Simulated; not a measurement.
# C2H3NO: a spread of methods and bases, part 2 of 2

Gaussian basis; the settings change from run to run.

## (7) SPW92/6-31++G**

Set apart from the defaults: multiplicity 3, atoms shaken by 0.08 Å, relativity set to scalar.

in.yaml reads:

```yaml
crystal:
  periodic: [false, false, false]
  atoms:
    - {symbol: O, position_ang: [-1.430196, -0.452957, -1.098669]}
    - {symbol: C, position_ang: [-0.118056, -0.169816, -0.229470]}
    - {symbol: N, position_ang: [0.878023, -0.446329, -0.402310]}
    - {symbol: C, position_ang: [0.477028, 0.410550, 0.859680]}
    - {symbol: H, position_ang: [-1.080743, -0.785375, -1.926233]}
    - {symbol: H, position_ang: [0.686410, 1.403723, 0.838752]}
    - {symbol: H, position_ang: [0.414258, -0.155979, 1.552815]}
basis:
  gaussian: {orbitals: "6-31++G**"}
magnetization: {spin_polarized: true, initial_magnetization: 2}
hamiltonian: {xc: {name: SPW92}, pseudopotentials: {relativity: scalar}}
```

On the command line:

```
dft run in.yaml --threads 2 --pin off --events-out ev --progress --plain --max-ram 4352MiB
```

The log of the run:

```text
Functional definition: SPW92
  name "SPW92"
  cite "Dirac, Proc. Camb. Phil. Soc. 26, 376 (1930) doi:10.1017/S0305004100016108"
  cite "Slater, Phys. Rev. 81, 385 (1951) doi:10.1103/PhysRev.81.385"
  cite "Perdew & Wang, Phys. Rev. B 45, 13244 (1992) doi:10.1103/PhysRevB.45.13244"
  exchange = slater_x
  correlation = pw_c
920 factors; their error is unknown
mean field evaluation 1: about -5584.3909 eV, gradient 6.1e1 eV
mean field evaluation 2: about -5453.1865 eV, gradient 1.5e2 eV
mean field evaluation 4: about -5593.2526 eV, gradient 5.1e1 eV
mean field evaluation 8: about -5604.4151 eV, gradient 2.9e0 eV
mean field evaluation 16: about -5604.4204 eV, gradient 2.2e-1 eV
mean field evaluation 32: about -5604.4206 eV, gradient 4.0e-5 eV
mean field evaluation 64: about -5604.3443 eV, gradient 4.7e-2 eV
mean field evaluation 96: about -5604.3780 eV, gradient 2.4e-1 eV
mean field -5604.42055816 eV, -205.9586566995 hartree, gradient 1.1e-5 eV, S^2 2.002525; 6 other end points of the search recorded, 0 dependent functions left out
reference -5604.42061005 eV, -205.9586586066 hartree; 16, 14 occupied and 78, 80 virtual orbitals, 920 factors
Total energy: -5604.42061005 eV, -205.9586586066 hartree
Relativity: scalar
```

Run time: 3.5 s. Hardware: 2 threads of Arm Neoverse V1, shared host.

⟨S²⟩ 2.003.

## (8) HSE06/cc-pVTZ-DK

This run has D3(BJ) with three-body dispersion, high accuracy, the search for lower states set to light.

in.yaml reads:

```yaml
crystal:
  periodic: [false, false, false]
  atoms:
    - {symbol: O, position_ang: [-1.270985, -0.328467, -1.024060]}
    - {symbol: C, position_ang: [-0.163009, -0.165402, -0.336405]}
    - {symbol: N, position_ang: [1.053153, -0.434346, -0.348346]}
    - {symbol: C, position_ang: [0.438598, 0.384930, 0.827502]}
    - {symbol: H, position_ang: [-1.065972, -0.838348, -1.821271]}
    - {symbol: H, position_ang: [0.703181, 1.438624, 0.871684]}
    - {symbol: H, position_ang: [0.366335, -0.124990, 1.785096]}
basis:
  gaussian: {orbitals: cc-pVTZ-DK}
hamiltonian: {xc: {name: HSE06}, dispersion: d3bjatm}
accuracy: high
scf: {lower_state_search: light}
output: {forces: true}
```

Same command.

The log of the run:

```text
Functional definition: HSE06
  name "HSE06"
  cite "Heyd, Scuseria & Ernzerhof, J. Chem. Phys. 118, 8207 (2003) doi:10.1063/1.1564060"
  cite "Krukau, Vydrov, Izmaylov & Scuseria, J. Chem. Phys. 125, 224106 (2006) doi:10.1063/1.2404663"
  cite "Heyd & Scuseria, J. Chem. Phys. 120, 7274 (2004) doi:10.1063/1.1668634"
  cite "Ernzerhof & Perdew, J. Chem. Phys. 109, 3313 (1998) doi:10.1063/1.476928"
  cite "Perdew, Burke & Ernzerhof, Phys. Rev. Lett. 77, 3865 (1996) doi:10.1103/PhysRevLett.77.3865"
  parent pbe
  parameter a = 0.25
  parameter omega = 0.11/bohr
  # The whole range is PBE's own exchange, as in plane waves. The composition of these papers is wPBEh.
  exchange = pbe_x - a*pbe_x_sr(omega) + a*exact_x_sr(omega)
  correlation = pbe_c
2866 factors; integrals over basis functions are off by at most 3.1e-9 eV
78 factors; integrals over basis functions are off by at most 2.6e-9 eV
mean field evaluation 1: about -5650.7809 eV, gradient 5.2e1 eV
mean field evaluation 2: about -5647.4287 eV, gradient 6.5e1 eV
mean field evaluation 4: about -5656.1190 eV, gradient 4.0e0 eV
mean field evaluation 8: about -5656.1457 eV, gradient 4.3e-2 eV
mean field evaluation 16: about -5656.1457 eV, gradient 3.7e-6 eV
mean field -5656.14571812 eV, -207.8595212676 hartree, gradient 4.5e-8 eV, S^2 0.000000; 0 other end points of the search recorded, 0 dependent functions left out
the calculation of the forces begins
reference -5656.14572109 eV, -207.8595213769 hartree; 15, 15 occupied and 147, 147 virtual orbitals, 2866 factors
Total energy: -5656.20369565 eV, -207.8616519025 hartree
Relativity: scalar
Atom 0 at    -1.270985    -0.328467    -1.024060 Å, force    -0.060198    -0.028886    -0.071711 eV/Å
Atom 1 at    -0.163009    -0.165402    -0.336405 Å, force    -0.002369    -0.010454    -0.018803 eV/Å
Atom 2 at     1.053153    -0.434346    -0.348346 Å, force     0.077001    -0.037078    -0.034981 eV/Å
Atom 3 at     0.438598     0.384930     0.827502 Å, force    -0.011153     0.042873     0.069280 eV/Å
Atom 4 at    -1.065972    -0.838348    -1.821271 Å, force     0.005149     0.039748     0.069932 eV/Å
Atom 5 at     0.703181     1.438624     0.871684 Å, force    -0.008004    -0.020432     0.003246 eV/Å
Atom 6 at     0.366335    -0.124990     1.785096 Å, force    -0.000426     0.014229    -0.016963 eV/Å
Dipole moment:    -0.321715     0.004019    -0.111741 e Å
```

It took 11 s on 2 threads of Arm Neoverse V1, shared host; peak memory 0.66 GiB.

Largest force 0.098 eV/Å, dipole 1.64 D.

## (9) LC-wPBE/def2-TZVPP

This run has relativity set to scalar.

Edit in.yaml of step 8 so:

```diff
@@ -11,6 +11,4 @@
 basis:
-  gaussian: {orbitals: cc-pVTZ-DK}
-hamiltonian: {xc: {name: HSE06}, dispersion: d3bjatm}
-accuracy: high
-scf: {lower_state_search: light}
+  gaussian: {orbitals: def2-TZVPP}
+hamiltonian: {xc: {name: LC-wPBE}, pseudopotentials: {relativity: scalar}}
 output: {forces: true}
```

The command is unchanged.

The log of the run:

```text
Functional definition: LC-wPBE
  name "LC-wPBE"
  cite "Vydrov & Scuseria, J. Chem. Phys. 125, 234109 (2006) doi:10.1063/1.2409292"
  cite "Heyd & Scuseria, J. Chem. Phys. 120, 7274 (2004) doi:10.1063/1.1668634"
  cite "Ernzerhof & Perdew, J. Chem. Phys. 109, 3313 (1998) doi:10.1063/1.476928"
  cite "Perdew, Burke & Ernzerhof, Phys. Rev. Lett. 77, 3865 (1996) doi:10.1103/PhysRevLett.77.3865"
  parent pbe
  parameter omega = 0.4/bohr
  exchange = pbe_x_sr(omega) + exact_x_lr(omega)
  correlation = pbe_c
843 factors; their error is unknown
248 factors; integrals over basis functions are off by at most 2.0e-5 eV
mean field evaluation 1: about -5655.2434 eV, gradient 4.6e1 eV
mean field evaluation 2: about -5656.1318 eV, gradient 4.3e1 eV
mean field evaluation 4: about -5659.2282 eV, gradient 2.7e0 eV
mean field evaluation 8: about -5659.2444 eV, gradient 6.3e-2 eV
mean field evaluation 16: about -5659.2232 eV, gradient 1.5e-4 eV
mean field -5659.22321764 eV, -207.9726172890 hartree, gradient 8.9e-5 eV, S^2 0.000000; 0 other end points of the search recorded, 0 dependent functions left out
the calculation of the forces begins
reference -5659.22321765 eV, -207.9726172892 hartree; 15, 15 occupied and 151, 151 virtual orbitals, 843 factors
Total energy: -5659.22321765 eV, -207.9726172892 hartree
Relativity: scalar
Atom 0 at    -1.270985    -0.328467    -1.024060 Å, force     0.005805    -0.098914    -0.167248 eV/Å
Atom 1 at    -0.163009    -0.165402    -0.336405 Å, force     0.408213    -0.038312     0.084904 eV/Å
Atom 2 at     1.053153    -0.434346    -0.348346 Å, force    -0.536320     0.307483     0.328694 eV/Å
Atom 3 at     0.438598     0.384930     0.827502 Å, force     0.194356    -0.195814    -0.263527 eV/Å
Atom 4 at    -1.065972    -0.838348    -1.821271 Å, force    -0.046299     0.077106     0.114912 eV/Å
Atom 5 at     0.703181     1.438624     0.871684 Å, force    -0.023017    -0.072576    -0.021547 eV/Å
Atom 6 at     0.366335    -0.124990     1.785096 Å, force    -0.002739     0.021026    -0.076189 eV/Å
Dipole moment:    -0.322227     0.013095    -0.096393 e Å
```

It took 2.2 s on 2 threads of Arm Neoverse V1, shared host.

Largest force 0.700 eV/Å, dipole 1.62 D.

## (10) BHLYP/pcseg-2

Set apart from the defaults: charge +1, multiplicity 2, D4 dispersion.

Edit in.yaml of step 9 so:

```diff
@@ -11,4 +11,6 @@
 basis:
-  gaussian: {orbitals: def2-TZVPP}
-hamiltonian: {xc: {name: LC-wPBE}, pseudopotentials: {relativity: scalar}}
+  gaussian: {orbitals: pcseg-2}
+total_charge: 1
+magnetization: {spin_polarized: true, initial_magnetization: 1}
+hamiltonian: {xc: {name: BHLYP}, dispersion: d4}
 output: {forces: true}
```

The command is unchanged.

The log of the run:

```text
Functional definition: BHLYP
  name "BHLYP"
  cite "Becke, J. Chem. Phys. 98, 1372 (1993) doi:10.1063/1.464304"
  cite "Becke, Phys. Rev. A 38, 3098 (1988) doi:10.1103/PhysRevA.38.3098"
  cite "Lee, Yang & Parr, Phys. Rev. B 37, 785 (1988) doi:10.1103/PhysRevB.37.785"
  parameter a = 0.5
  exchange = (1 - a)*b88_x + a*exact_x
  correlation = lyp_c
858 factors; their error is unknown
mean field evaluation 1: about -5639.6310 eV, gradient 4.1e1 eV
mean field evaluation 2: about -5640.9137 eV, gradient 3.9e1 eV
mean field evaluation 4: about -5646.0783 eV, gradient 1.8e0 eV
mean field evaluation 8: about -5646.1129 eV, gradient 1.2e-1 eV
mean field evaluation 16: about -5646.1697 eV, gradient 4.7e-3 eV
mean field evaluation 32: about -5646.1697 eV, gradient 3.8e-5 eV
mean field -5646.16970479 eV, -207.4929095398 hartree, gradient 1.4e-6 eV, S^2 0.762774; 2 other end points of the search recorded, 0 dependent functions left out
the calculation of the forces begins
reference -5646.16983534 eV, -207.4929143374 hartree; 15, 14 occupied and 147, 148 virtual orbitals, 858 factors
Total energy: -5646.25392190 eV, -207.4960044614 hartree
Atom 0 at    -1.270985    -0.328467    -1.024060 Å, force     3.566793     0.141568     1.557563 eV/Å
Atom 1 at    -0.163009    -0.165402    -0.336405 Å, force    -7.705744     1.691266     0.054186 eV/Å
Atom 2 at     1.053153    -0.434346    -0.348346 Å, force     4.617023    -0.646175     0.595156 eV/Å
Atom 3 at     0.438598     0.384930     0.827502 Å, force    -0.406678    -0.973372    -1.816070 eV/Å
Atom 4 at    -1.065972    -0.838348    -1.821271 Å, force    -0.350344    -0.059844    -0.231296 eV/Å
Atom 5 at     0.703181     1.438624     0.871684 Å, force     0.145786    -0.049510    -0.095744 eV/Å
Atom 6 at     0.366335    -0.124990     1.785096 Å, force     0.133164    -0.103932    -0.063794 eV/Å
Dipole moment:    -0.078339     0.056161     0.067346 e Å
```

It took 10 s on 2 threads of Arm Neoverse V1, shared host; peak memory 0.44 GiB.

Largest force 7.889 eV/Å, ⟨S²⟩ 0.763.

## (11) All runs side by side

```csv
level,charge,multiplicity,geometry,functions,energy (eV),time
CAM-B3LYP/cc-pVTZ-DK,0,1,shaken,162,-5660.199,3.3 s
B2PLYP/def2-SVP,0,1,relaxed,71,-5647.823,2.5 s
RPBE/aug-pcseg-2,0,1,scaled,253,-5659.648,2.9 s
PBE-QIDH/aug-pcseg-2,0,1,"relaxed, point charge",253,-5653.027,9 s
HSE06/aug-cc-pVTZ,0,1,relaxed,253,-5653.204,5.5 s
SPW92/6-31++G**,0,3,shaken,94,-5604.421,3.5 s
HSE06/cc-pVTZ-DK,0,1,relaxed,162,-5656.204,11 s
LC-wPBE/def2-TZVPP,0,1,relaxed,166,-5659.223,2.2 s
BHLYP/pcseg-2,1,2,relaxed,162,-5646.254,10 s
```

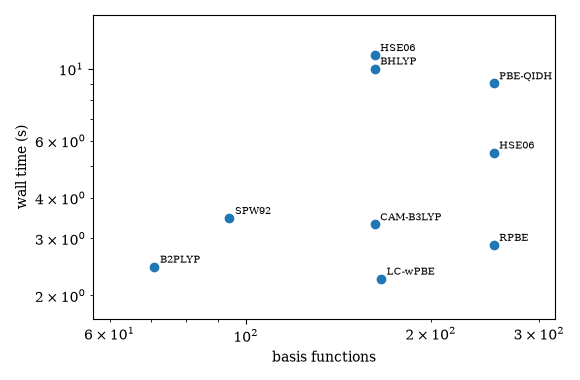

Wall time against the number of basis functions (shared host).

## (12) Results

The summary covers parts 1 to 2.

```
                                         quantity                      value
                                             runs                          9
                                         quickest  LC-wPBE/def2-TZVPP, 2.2 s
                                          slowest     HSE06/cc-pVTZ-DK, 11 s
spread of total energies, same state and geometry                    11.4 eV
                  dipole, same state and geometry             1.57 to 1.64 D
```

In words: HSE06/cc-pVTZ-DK took 5 times as long as LC-wPBE/def2-TZVPP. The jobs differ in tasks and options as well as level. The totals spread over 11 eV; they can't be compared across methods or bases. At the PBE0-D4/def2-TZVP geometry and in the same state, runs without warnings or point charges leave forces up to 0.90 eV/Å (B2PLYP/def2-SVP). At that geometry and state the dipole changes by 4 % between the lowest and highest value.
